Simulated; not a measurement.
TeRh (space group P6_3/mmc, No. 194): the input geometry of an electronic-structure calculation (not necessarily at equilibrium).

```
CELL_PARAMETERS angstrom
3.99000 0.00000 0.00000
-1.99500 3.45544 0.00000
0.00000 0.00000 5.66000
ATOMIC_POSITIONS crystal
Te 0.33333 0.66667 0.25000
Te 0.66667 0.33333 0.75000
Rh 0.00000 0.00000 0.00000
Rh 0.00000 0.00000 0.50000
```

Describe the stacking along c, with columns A (0, 0), B (1/3, 2/3), C (2/3, 1/3) of the hexagonal mesh.

Rh(A) – Te(B) – Rh(A) – Te(C) (four layers in 5.66 Å).

Te layers alone: BC, the hexagonal close-packed type.

Rh: two octahedral sites, counted in one hexagonal cell.

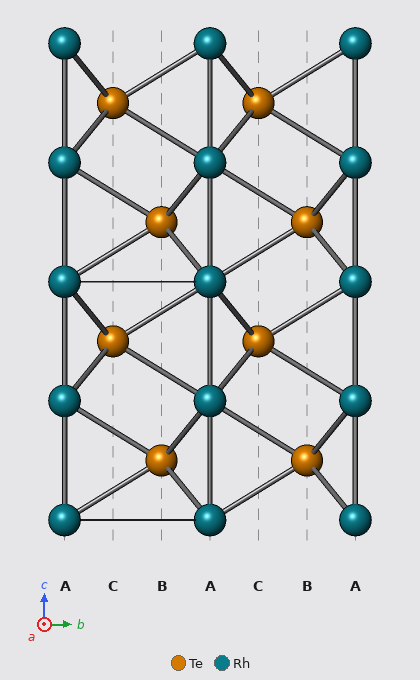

Projection along an edge of the hexagonal mesh, stacking direction c upwards. The dashed lines mark the three columns A (0, 0), B (1/3, 2/3) and C (2/3, 1/3). The sequence starts with the first layer at or above the cell's origin.

Timing: the run behind this (4 atoms in its input) took 5.3 s on 2 threads (processor not recorded). The program was a development build.
